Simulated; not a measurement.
# C5H15GeN: one molecule under many settings

Aim: run C5H15GeN under a spread of inputs, and see what each costs and gives.

The runs use an electronic-structure code, Gaussian basis; the settings change from run to run.

### Step 1. The relaxed structure

An earlier PBE0-D4 in a triple-zeta def2 set relaxation fixed the geometry.

SMILES `C[N]([GeH3])C(C)(C)C`, 22 atoms, charge 0, spin multiplicity 1.

Atoms are counted from 1 here; the program's logs count them from 0.

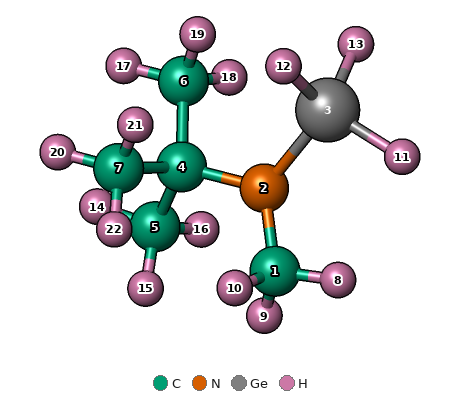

The structure; carbon teal, nitrogen orange, germanium grey, hydrogen pink; atoms are numbered from 1 in the order of the file.

### Step 2. CAM-B3LYP/def2-TZVPP

Options: multiplicity 3, high accuracy.

File in.yaml:

```yaml
crystal:
  periodic: [false, false, false]
  atoms:
    - {symbol: C, position_ang: [0.826117, -1.663833, -0.748922]}
    - {symbol: N, position_ang: [-0.041681, -0.504645, -0.728232]}
    - {symbol: Ge, position_ang: [-0.044452, 0.512959, -2.267316]}
    - {symbol: C, position_ang: [-0.207739, 0.147447, 0.579596]}
    - {symbol: C, position_ang: [-0.705785, -0.872540, 1.603965]}
    - {symbol: C, position_ang: [-1.262421, 1.240416, 0.453587]}
    - {symbol: C, position_ang: [1.097683, 0.773788, 1.080040]}
    - {symbol: H, position_ang: [0.890308, -2.057446, -1.764606]}
    - {symbol: H, position_ang: [0.424142, -2.468079, -0.125278]}
    - {symbol: H, position_ang: [1.855121, -1.465604, -0.412286]}
    - {symbol: H, position_ang: [0.382273, -0.447607, -3.388465]}
    - {symbol: H, position_ang: [0.938103, 1.710613, -2.224691]}
    - {symbol: H, position_ang: [-1.451925, 1.060919, -2.553667]}
    - {symbol: H, position_ang: [-0.954078, -0.368759, 2.540761]}
    - {symbol: H, position_ang: [0.048264, -1.627928, 1.831519]}
    - {symbol: H, position_ang: [-1.601015, -1.377274, 1.233431]}
    - {symbol: H, position_ang: [-1.454106, 1.690224, 1.429682]}
    - {symbol: H, position_ang: [-2.199494, 0.832552, 0.068548]}
    - {symbol: H, position_ang: [-0.937271, 2.046746, -0.211039]}
    - {symbol: H, position_ang: [0.948928, 1.256917, 2.049112]}
    - {symbol: H, position_ang: [1.459970, 1.529197, 0.377954]}
    - {symbol: H, position_ang: [1.879559, 0.021736, 1.205010]}
basis:
  gaussian: {orbitals: def2-TZVPP}
magnetization: {spin_polarized: true, initial_magnetization: 2}
hamiltonian: {xc: {name: CAM-B3LYP}}
accuracy: high
output: {forces: true}
```

Run with:

```console
$ dft run in.yaml --threads 5 --pin off --events-out ev --progress --plain --max-ram 66560MiB --backend cuda --devices 0, --max-vram 37GiB
```

The program printed, cut to the lines that bear on the results:

```text
Functional definition: CAM-B3LYP
  name "CAM-B3LYP"
  cite "Yanai, Tew & Handy, Chem. Phys. Lett. 393, 51 (2004) doi:10.1016/j.cplett.2004.06.011"
  cite "Iikura, Tsuneda, Yanai & Hirao, J. Chem. Phys. 115, 3540 (2001) doi:10.1063/1.1383587"
  cite "Becke, Phys. Rev. A 38, 3098 (1988) doi:10.1103/PhysRevA.38.3098"
  cite "Lee, Yang & Parr, Phys. Rev. B 37, 785 (1988) doi:10.1103/PhysRevB.37.785"
  cite "Vosko, Wilk & Nusair, Can. J. Phys. 58, 1200 (1980) doi:10.1139/p80-159"
[...]
  # Exact exchange under (alpha + beta erf(omega r))/r, Becke's under what is left of 1/r.
[...]
8159 factors; integrals over basis functions are off by at most 4.3e-8 eV
903 factors; integrals over basis functions are off by at most 2.3e-9 eV
[...]
mean field -63434.41868921 eV, -2331.1718894350 hartree, gradient 7.4e-8 eV, S^2 2.006720; 6 other end points of the search recorded, 0 dependent functions left out
[...]
reference -63434.41871721 eV, -2331.1718904643 hartree; 43, 41 occupied and 401, 403 virtual orbitals, 8159 factors
Total energy: -63434.41871721 eV, -2331.1718904643 hartree
Atom 0 at     0.826117    -1.663833    -0.748922 Å, force    -0.378641    -1.307785     0.067098 eV/Å
Atom 1 at    -0.041681    -0.504645    -0.728232 Å, force     2.090781    -2.429315     4.535171 eV/Å
Atom 2 at    -0.044452     0.512959    -2.267316 Å, force    -0.468291     3.268583    -5.013679 eV/Å
[...]
Atom 6 at     1.097683     0.773788     1.080040 Å, force     0.659199    -0.050310    -0.409950 eV/Å
Atom 7 at     0.890308    -2.057446    -1.764606 Å, force    -0.055255     0.260978    -0.073527 eV/Å
Atom 8 at     0.424142    -2.468079    -0.125278 Å, force     0.143216     0.170039     0.027841 eV/Å
Atom 9 at     1.855121    -1.465604    -0.412286 Å, force    -0.399936     0.311909     0.021870 eV/Å
Atom 10 at     0.382273    -0.447607    -3.388465 Å, force    -0.048806     0.089692     0.169122 eV/Å
Atom 11 at     0.938103     1.710613    -2.224691 Å, force    -0.134190    -0.143447    -0.127521 eV/Å
Atom 12 at    -1.451925     1.060919    -2.553667 Å, force     0.185532    -0.055314    -0.102209 eV/Å
Atom 13 at    -0.954078    -0.368759     2.540761 Å, force    -0.017427     0.090396    -0.056870 eV/Å
Atom 14 at     0.048264    -1.627928     1.831519 Å, force    -0.098464     0.078351     0.001257 eV/Å
Atom 15 at    -1.601015    -1.377274     1.233431 Å, force     0.055415     0.043761     0.095790 eV/Å
Atom 16 at    -1.454106     1.690224     1.429682 Å, force     0.054085    -0.124073     0.158658 eV/Å
Atom 17 at    -2.199494     0.832552     0.068548 Å, force     0.091674     0.121350     0.041996 eV/Å
Atom 18 at    -0.937271     2.046746    -0.211039 Å, force    -0.142862    -0.197635     0.128878 eV/Å
Atom 19 at     0.948928     1.256917     2.049112 Å, force    -0.287443    -0.097932    -0.041476 eV/Å
Atom 20 at     1.459970     1.529197     0.377954 Å, force    -0.053304    -0.130995     0.087261 eV/Å
Atom 21 at     1.879559     0.021736     1.205010 Å, force    -0.070970     0.105021     0.011897 eV/Å
Dipole moment:     0.164089    -0.547958     0.997558 e Å
```

It took 51 s on 1 × H100 (card shared with other runs) with 5 threads of AMD EPYC 7R13, shared host; peak host memory 2 GiB.

Largest force 6.003 eV/Å, dipole 5.52 D, ⟨S²⟩ 2.007.

### Step 3. MP2/def2-TZVPD

Set apart from the defaults: charge +1, multiplicity 2, atoms shaken by 0.03 Å, density fitting with cc-pVTZ-jkfit, finite nuclei, a point charge of 0.50 e beside it.

File in.yaml:

```yaml
crystal:
  periodic: [false, false, false]
  atoms:
    - {symbol: C, position_ang: [0.798033, -1.638496, -0.792763]}
    - {symbol: N, position_ang: [-0.010954, -0.489873, -0.700962]}
    - {symbol: Ge, position_ang: [-0.034170, 0.575011, -2.287187]}
    - {symbol: C, position_ang: [-0.192325, 0.122725, 0.602783]}
    - {symbol: C, position_ang: [-0.715941, -0.845138, 1.558583]}
    - {symbol: C, position_ang: [-1.278837, 1.264594, 0.462213]}
    - {symbol: C, position_ang: [1.093164, 0.850486, 1.100151]}
    - {symbol: H, position_ang: [0.883976, -2.077471, -1.764787]}
    - {symbol: H, position_ang: [0.425940, -2.484345, -0.081735]}
    - {symbol: H, position_ang: [1.861744, -1.407084, -0.392922]}
    - {symbol: H, position_ang: [0.357757, -0.468493, -3.475925]}
    - {symbol: H, position_ang: [0.867758, 1.698985, -2.169376]}
    - {symbol: H, position_ang: [-1.440570, 1.089356, -2.550329]}
    - {symbol: H, position_ang: [-0.933178, -0.413794, 2.568776]}
    - {symbol: H, position_ang: [0.069781, -1.631695, 1.841655]}
    - {symbol: H, position_ang: [-1.622127, -1.405737, 1.180519]}
    - {symbol: H, position_ang: [-1.442071, 1.675529, 1.384370]}
    - {symbol: H, position_ang: [-2.183491, 0.819242, 0.051313]}
    - {symbol: H, position_ang: [-0.961956, 2.078664, -0.218532]}
    - {symbol: H, position_ang: [0.984241, 1.279687, 2.042140]}
    - {symbol: H, position_ang: [1.459442, 1.547581, 0.366478]}
    - {symbol: H, position_ang: [1.860490, 0.024730, 1.233391]}
basis:
  gaussian: {orbitals: def2-TZVPD, fitting: {mean_field: cc-pVTZ-jkfit}, nuclear_model: gaussian, point_charges: [{charge: 0.50, position_ang: [4.528, 0.182, -0.037]}]}
total_charge: 1
magnetization: {spin_polarized: true, initial_magnetization: 1}
hamiltonian: {xc: {name: HF}}
correlation: {method: mp2}
output: {forces: true}
```

Same command.

The program printed, cut to the lines that bear on the results:

```text
Functional definition: HF
  name "HF"
  cite "Fock, Z. Phys. 61, 126 (1930) doi:10.1007/BF01340294"
  parent pbe
[...]
1131 factors; integrals over basis functions are off by at most 4.6e-1 eV
[...]
mean field -63337.90876902 eV, -2327.6252152850 hartree, gradient 1.6e-6 eV, S^2 0.767952; 2 other end points of the search recorded, 0 dependent functions left out
15 core orbitals not correlated: weight in the atoms' cores, before any rotation towards them, 1.000 or more for the frozen orbitals, at most 0.000 for the correlated occupied ones
reference -63337.90876902 eV, -2327.6252152850 hartree; 27, 26 occupied and 369, 370 virtual orbitals, 1131 factors
second order -35.12415272 eV of doubles, -0.00000000 eV of singles
[...]
Total energy: -63373.03292173 eV, -2328.9160040892 hartree
Atom 0 at     0.798033    -1.638496    -0.792763 Å, force     0.904556    -2.401223     2.591380 eV/Å
[...]
Atom 12 at    -1.440570     1.089356    -2.550329 Å, force    -0.026974    -0.170467     0.252292 eV/Å
Atom 13 at    -0.933178    -0.413794     2.568776 Å, force    -0.126591     0.053740    -1.047319 eV/Å
Atom 14 at     0.069781    -1.631695     1.841655 Å, force    -1.002945     0.840113    -0.526113 eV/Å
Atom 15 at    -1.622127    -1.405737     1.180519 Å, force     0.860263     0.729830     0.446203 eV/Å
Atom 16 at    -1.442071     1.675529     1.384370 Å, force    -0.557489     0.998986     2.474947 eV/Å
Atom 17 at    -2.183491     0.819242     0.051313 Å, force    -0.254326     0.127542     0.168602 eV/Å
Atom 18 at    -0.961956     2.078664    -0.218532 Å, force    -0.003202    -0.342281     0.309370 eV/Å
Atom 19 at     0.984241     1.279687     2.042140 Å, force    -0.674447     0.917654     1.559876 eV/Å
Atom 20 at     1.459442     1.547581     0.366478 Å, force     0.080018     0.495814    -0.208555 eV/Å
Atom 21 at     1.860490     0.024730     1.233391 Å, force    -0.480192     0.954900    -0.052830 eV/Å
Dipole moment:    -0.044893    -0.312476     0.219597 e Å
```

Wall time 19 s (1 × H100 (card shared with other runs) with 5 threads of AMD EPYC 7R13, shared host); peak host memory 1.4 GiB.

Largest force 4.100 eV/Å, ⟨S²⟩ 0.768.

### Step 4. r2SCAN50/def2-mTZVP

This run has D3(BJ) with three-body dispersion, relativity set to scalar.

File in.yaml:

```yaml
crystal:
  periodic: [false, false, false]
  atoms:
    - {symbol: C, position_ang: [0.826117, -1.663833, -0.748922]}
    - {symbol: N, position_ang: [-0.041681, -0.504645, -0.728232]}
    - {symbol: Ge, position_ang: [-0.044452, 0.512959, -2.267316]}
    - {symbol: C, position_ang: [-0.207739, 0.147447, 0.579596]}
    - {symbol: C, position_ang: [-0.705785, -0.872540, 1.603965]}
    - {symbol: C, position_ang: [-1.262421, 1.240416, 0.453587]}
    - {symbol: C, position_ang: [1.097683, 0.773788, 1.080040]}
    - {symbol: H, position_ang: [0.890308, -2.057446, -1.764606]}
    - {symbol: H, position_ang: [0.424142, -2.468079, -0.125278]}
    - {symbol: H, position_ang: [1.855121, -1.465604, -0.412286]}
    - {symbol: H, position_ang: [0.382273, -0.447607, -3.388465]}
    - {symbol: H, position_ang: [0.938103, 1.710613, -2.224691]}
    - {symbol: H, position_ang: [-1.451925, 1.060919, -2.553667]}
    - {symbol: H, position_ang: [-0.954078, -0.368759, 2.540761]}
    - {symbol: H, position_ang: [0.048264, -1.627928, 1.831519]}
    - {symbol: H, position_ang: [-1.601015, -1.377274, 1.233431]}
    - {symbol: H, position_ang: [-1.454106, 1.690224, 1.429682]}
    - {symbol: H, position_ang: [-2.199494, 0.832552, 0.068548]}
    - {symbol: H, position_ang: [-0.937271, 2.046746, -0.211039]}
    - {symbol: H, position_ang: [0.948928, 1.256917, 2.049112]}
    - {symbol: H, position_ang: [1.459970, 1.529197, 0.377954]}
    - {symbol: H, position_ang: [1.879559, 0.021736, 1.205010]}
basis:
  gaussian: {orbitals: def2-mTZVP}
hamiltonian: {xc: {name: r2SCAN50}, dispersion: d3bjatm, pseudopotentials: {relativity: scalar}}
output: {forces: true}
```

Run with:

```console
$ dft run in.yaml --threads 5 --pin off --events-out ev --progress --plain --max-ram 66560MiB --backend cpu
```

The program printed, cut to the lines that bear on the results:

```text
Functional definition: r2SCAN50
  name "r2SCAN50"
  cite "Bursch, Neugebauer, Ehlert & Grimme, J. Chem. Phys. 156, 134105 (2022) doi:10.1063/5.0086040"
  cite "Furness, Kaplan, Ning, Perdew & Sun, J. Phys. Chem. Lett. 11, 8208 (2020) doi:10.1021/acs.jpclett.0c02405"
  cite "Furness, Kaplan, Ning, Perdew & Sun, J. Phys. Chem. Lett. 11, 9248 (2020) doi:10.1021/acs.jpclett.0c03077"
  parent r2scan
[...]
1914 factors; integrals over basis functions are off by at most 1.3e-3 eV
[...]
mean field -63902.81538739 eV, -2348.3851506026 hartree, gradient 3.8e-5 eV, S^2 0.000000; 0 other end points of the search recorded, 0 dependent functions left out
[...]
reference -63902.81539658 eV, -2348.3851509403 hartree; 42, 42 occupied and 153, 153 virtual orbitals, 1914 factors
Total energy: -63903.04175091 eV, -2348.3934693086 hartree
Relativity: scalar
[...]
Atom 12 at    -1.451925     1.060919    -2.553667 Å, force     0.326405    -0.129436     0.066319 eV/Å
Atom 13 at    -0.954078    -0.368759     2.540761 Å, force     0.071849    -0.142110    -0.266407 eV/Å
Atom 14 at     0.048264    -1.627928     1.831519 Å, force    -0.217612     0.228293    -0.060108 eV/Å
Atom 15 at    -1.601015    -1.377274     1.233431 Å, force     0.266820     0.147062     0.098268 eV/Å
Atom 16 at    -1.454106     1.690224     1.429682 Å, force     0.055514    -0.129002    -0.282657 eV/Å
Atom 17 at    -2.199494     0.832552     0.068548 Å, force     0.279263     0.117214     0.109471 eV/Å
Atom 18 at    -0.937271     2.046746    -0.211039 Å, force    -0.092858    -0.223647     0.198320 eV/Å
Atom 19 at     0.948928     1.256917     2.049112 Å, force     0.034116    -0.135352    -0.275506 eV/Å
Atom 20 at     1.459970     1.529197     0.377954 Å, force    -0.103386    -0.219969     0.196619 eV/Å
Atom 21 at     1.879559     0.021736     1.205010 Å, force    -0.231567     0.225138    -0.034037 eV/Å
Dipole moment:     0.056470    -0.003635     0.129302 e Å
```

It took 10 s on 5 threads of AMD EPYC 7R13, shared host; peak memory 0.74 GiB.

Largest force 0.357 eV/Å, dipole 0.68 D.

### Step 5. PBE0-DH/def2-TZVP

This run has density fitting with cc-pVTZ-jkfit.

Changes to in.yaml since step 4:

```diff
@@ -26,4 +26,3 @@
 basis:
-  gaussian: {orbitals: def2-mTZVP}
-hamiltonian: {xc: {name: r2SCAN50}, dispersion: d3bjatm, pseudopotentials: {relativity: scalar}}
-output: {forces: true}
+  gaussian: {orbitals: def2-TZVP, fitting: {mean_field: cc-pVTZ-jkfit}}
+hamiltonian: {xc: {name: PBE0-DH}}
```

Run with:

```console
$ dft run in.yaml --threads 5 --pin off --events-out ev --progress --plain --max-ram 66560MiB --backend cuda --devices 0, --max-vram 37GiB
```

The program printed, cut to the lines that bear on the results:

```text
Functional definition: PBE0-DH
  name "PBE0-DH"
  cite "Brémond & Adamo, J. Chem. Phys. 135, 024106 (2011) doi:10.1063/1.3604569"
  cite "Perdew, Burke & Ernzerhof, Phys. Rev. Lett. 77, 3865 (1996) doi:10.1103/PhysRevLett.77.3865"
[...]
1131 factors; integrals over basis functions are off by at most 4.6e-1 eV
[...]
mean field -63416.94201414 eV, -2330.5296334724 hartree, gradient 2.8e-6 eV, S^2 0.000000; 0 other end points of the search recorded, 0 dependent functions left out
15 core orbitals not correlated: weight in the atoms' cores, before any rotation towards them, 1.000 or more for the frozen orbitals, at most 0.000 for the correlated occupied ones
reference -63416.94204059 eV, -2330.5296344447 hartree; 27, 27 occupied and 282, 282 virtual orbitals, 1131 factors
second order -44.43493234 eV of doubles, -0.00000000 eV of singles
Total energy: -63422.49640714 eV, -2330.7337536502 hartree
```

It took 11 s on 1 × H100 (card shared with other runs) with 5 threads of AMD EPYC 7R13, shared host; peak host memory 1.3 GiB.

### Step 6. RPBE/def2-TZVPD

Options: multiplicity 3, atoms shaken by 0.03 Å, density fitting with cc-pVTZ-jkfit, D4 dispersion, the search for lower states set to full.

File in.yaml:

```yaml
crystal:
  periodic: [false, false, false]
  atoms:
    - {symbol: C, position_ang: [0.843462, -1.642607, -0.809666]}
    - {symbol: N, position_ang: [-0.044309, -0.482508, -0.715459]}
    - {symbol: Ge, position_ang: [-0.067081, 0.505653, -2.296847]}
    - {symbol: C, position_ang: [-0.291185, 0.115636, 0.560523]}
    - {symbol: C, position_ang: [-0.724846, -0.858048, 1.551915]}
    - {symbol: C, position_ang: [-1.275439, 1.259521, 0.416812]}
    - {symbol: C, position_ang: [1.114624, 0.762767, 1.058027]}
    - {symbol: H, position_ang: [0.905993, -2.054839, -1.778868]}
    - {symbol: H, position_ang: [0.455274, -2.507827, -0.131803]}
    - {symbol: H, position_ang: [1.832669, -1.449491, -0.414101]}
    - {symbol: H, position_ang: [0.374355, -0.452014, -3.385047]}
    - {symbol: H, position_ang: [0.974858, 1.716508, -2.230893]}
    - {symbol: H, position_ang: [-1.412058, 1.125766, -2.510963]}
    - {symbol: H, position_ang: [-0.938592, -0.346201, 2.567218]}
    - {symbol: H, position_ang: [0.066584, -1.673654, 1.834158]}
    - {symbol: H, position_ang: [-1.613511, -1.411590, 1.258605]}
    - {symbol: H, position_ang: [-1.488152, 1.668385, 1.374305]}
    - {symbol: H, position_ang: [-2.159912, 0.807344, 0.141594]}
    - {symbol: H, position_ang: [-0.912229, 2.071220, -0.226421]}
    - {symbol: H, position_ang: [0.933838, 1.260865, 1.999503]}
    - {symbol: H, position_ang: [1.463759, 1.461282, 0.400341]}
    - {symbol: H, position_ang: [1.899303, 0.000297, 1.232839]}
basis:
  gaussian: {orbitals: def2-TZVPD, fitting: {mean_field: cc-pVTZ-jkfit}}
magnetization: {spin_polarized: true, initial_magnetization: 2}
hamiltonian: {xc: {name: RPBE}, dispersion: d4}
scf: {lower_state_search: full}
output: {forces: true}
```

The command is unchanged.

The program printed, cut to the lines that bear on the results:

```text
Functional definition: RPBE
  name "RPBE"
  cite "Hammer, Hansen & Nørskov, Phys. Rev. B 59, 7413 (1999) doi:10.1103/PhysRevB.59.7413"
  cite "Perdew, Burke & Ernzerhof, Phys. Rev. Lett. 77, 3865 (1996) doi:10.1103/PhysRevLett.77.3865"
[...]
1131 factors; integrals over basis functions are off by at most 4.7e-1 eV
[...]
mean field -63432.38656664 eV, -2331.0972103082 hartree, gradient 1.6e-6 eV, S^2 2.003883; 25 other end points of the search recorded, 0 dependent functions left out
[...]
reference -63432.38664110 eV, -2331.0972130447 hartree; 43, 41 occupied and 368, 370 virtual orbitals, 1131 factors
Total energy: -63434.45828239 eV, -2331.1733444577 hartree
Atom 0 at     0.843462    -1.642607    -0.809666 Å, force    -1.614281    -1.670461     2.645994 eV/Å
Atom 1 at    -0.044309    -0.482508    -0.715459 Å, force     1.585226    -1.649656     1.163086 eV/Å
[...]
Atom 12 at    -1.412058     1.125766    -2.510963 Å, force    -0.778929     0.141074    -0.048853 eV/Å
Atom 13 at    -0.938592    -0.346201     2.567218 Å, force     0.115918    -0.362648    -1.157670 eV/Å
Atom 14 at     0.066584    -1.673654     1.834158 Å, force    -1.067070     1.367414    -0.603501 eV/Å
Atom 15 at    -1.613511    -1.411590     1.258605 Å, force    -0.451235    -0.062082    -0.175609 eV/Å
Atom 16 at    -1.488152     1.668385     1.374305 Å, force     0.080510     0.600565     1.387877 eV/Å
Atom 17 at    -2.159912     0.807344     0.141594 Å, force    -2.437683    -0.606181    -1.369943 eV/Å
Atom 18 at    -0.912229     2.071220    -0.226421 Å, force    -0.250823    -0.185987    -0.162872 eV/Å
Atom 19 at     0.933838     1.260865     1.999503 Å, force    -0.451497     0.230558     0.728823 eV/Å
Atom 20 at     1.463759     1.461282     0.400341 Å, force     0.911913     1.965331    -2.193526 eV/Å
Atom 21 at     1.899303     0.000297     1.232839 Å, force    -0.367290     0.034316    -0.141405 eV/Å
Dipole moment:     0.148791    -0.281421     0.246068 e Å
```

Wall time 74 s (1 × H100 (card shared with other runs) with 5 threads of AMD EPYC 7R13, shared host); peak host memory 1.1 GiB.

Largest force 4.317 eV/Å, dipole 1.93 D, ⟨S²⟩ 2.004.

### Step 7. B97/aug-cc-pVTZ

This run has density fitting with cc-pVTZ-jkfit.

File in.yaml:

```yaml
crystal:
  periodic: [false, false, false]
  atoms:
    - {symbol: C, position_ang: [0.826117, -1.663833, -0.748922]}
    - {symbol: N, position_ang: [-0.041681, -0.504645, -0.728232]}
    - {symbol: Ge, position_ang: [-0.044452, 0.512959, -2.267316]}
    - {symbol: C, position_ang: [-0.207739, 0.147447, 0.579596]}
    - {symbol: C, position_ang: [-0.705785, -0.872540, 1.603965]}
    - {symbol: C, position_ang: [-1.262421, 1.240416, 0.453587]}
    - {symbol: C, position_ang: [1.097683, 0.773788, 1.080040]}
    - {symbol: H, position_ang: [0.890308, -2.057446, -1.764606]}
    - {symbol: H, position_ang: [0.424142, -2.468079, -0.125278]}
    - {symbol: H, position_ang: [1.855121, -1.465604, -0.412286]}
    - {symbol: H, position_ang: [0.382273, -0.447607, -3.388465]}
    - {symbol: H, position_ang: [0.938103, 1.710613, -2.224691]}
    - {symbol: H, position_ang: [-1.451925, 1.060919, -2.553667]}
    - {symbol: H, position_ang: [-0.954078, -0.368759, 2.540761]}
    - {symbol: H, position_ang: [0.048264, -1.627928, 1.831519]}
    - {symbol: H, position_ang: [-1.601015, -1.377274, 1.233431]}
    - {symbol: H, position_ang: [-1.454106, 1.690224, 1.429682]}
    - {symbol: H, position_ang: [-2.199494, 0.832552, 0.068548]}
    - {symbol: H, position_ang: [-0.937271, 2.046746, -0.211039]}
    - {symbol: H, position_ang: [0.948928, 1.256917, 2.049112]}
    - {symbol: H, position_ang: [1.459970, 1.529197, 0.377954]}
    - {symbol: H, position_ang: [1.879559, 0.021736, 1.205010]}
basis:
  gaussian: {orbitals: aug-cc-pVTZ, fitting: {mean_field: cc-pVTZ-jkfit}}
hamiltonian: {xc: {name: B97}}
```

The command is unchanged.

The program printed, cut to the lines that bear on the results:

```text
Functional definition: B97
  name "B97"
  cite "Becke, J. Chem. Phys. 107, 8554 (1997) doi:10.1063/1.475007"
[...]
      + integral(e_c_pw_opposite_spin*poly(b97_u_opposite, cos0, cos1, cos2))
1131 factors; integrals over basis functions are off by at most 7.2e-1 eV
[...]
mean field -63436.30544811 eV, -2331.2412265459 hartree, gradient 3.3e-5 eV, S^2 0.000000; 0 other end points of the search recorded, 0 dependent functions left out
reference -63436.30550433 eV, -2331.2412286121 hartree; 42, 42 occupied and 638, 638 virtual orbitals, 1131 factors
Total energy: -63436.30550433 eV, -2331.2412286121 hartree
```

Wall time 12 s (1 × H100 (card shared with other runs) with 5 threads of AMD EPYC 7R13, shared host); peak host memory 1.1 GiB.

(Continued in part 2 of 2.)
